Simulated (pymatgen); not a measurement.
# X-ray and neutron powder patterns of Ca₂CrSbO₆

Ca₂CrSbO₆, monoclinic, space group P2₁/m (No. 11), with a = 5.453 Å, b = 7.840 Å, c = 5.602 Å and β = 90.0° (computed by DFT). Both patterns were computed from this one structure by kinematic theory, for Co Kα radiation (1.7903 Å) and neutrons of 1.594 Å (nuclear scattering alone). The axis d doesn’t depend on the wavelength, so lines of the same planes stand at the same place.

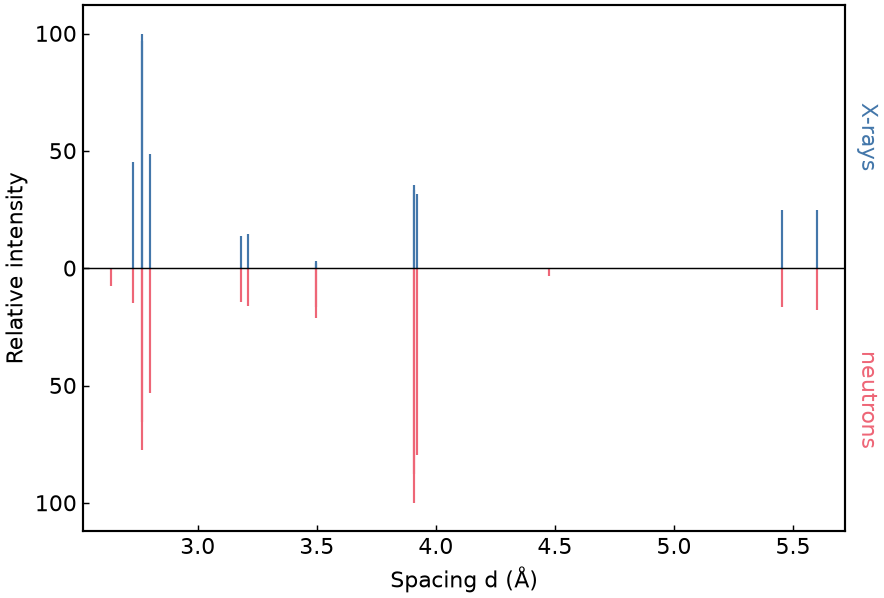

In the range that both cover, (121) (d = 2.767 Å) is the strongest line with X-rays and (101̄) (d = 3.908 Å) with neutrons. (101̄) goes from 36 % with X-rays to 100 % with neutrons. (121̄) goes from 97 % with X-rays to 65 % with neutrons. X-rays scatter from electrons, so Sb with 51 of them outweighs O with 8, and the atoms' scattering falls off towards small d. Neutrons scatter from nuclei, without such a fall-off, and with scattering lengths that have nothing to do with the number of electrons: 5.6 fm for Sb, 3.6 fm for Cr, 4.7 fm for Ca and 5.8 fm for O. Both patterns are scaled to their strongest line in the range shown; lines under about 2 % are missing. The structure is taken as given: this run doesn't tell whether it is the form that the compound takes at room conditions.

What the underlying runs cost (pymatgen, Ca2CrSbO6), all on 1 thread of Arm Neoverse N1, shared host:

| run | wall time |
| --- | --- |
| X-ray powder pattern | 4.2 s |
| neutron powder pattern | 2.8 s |
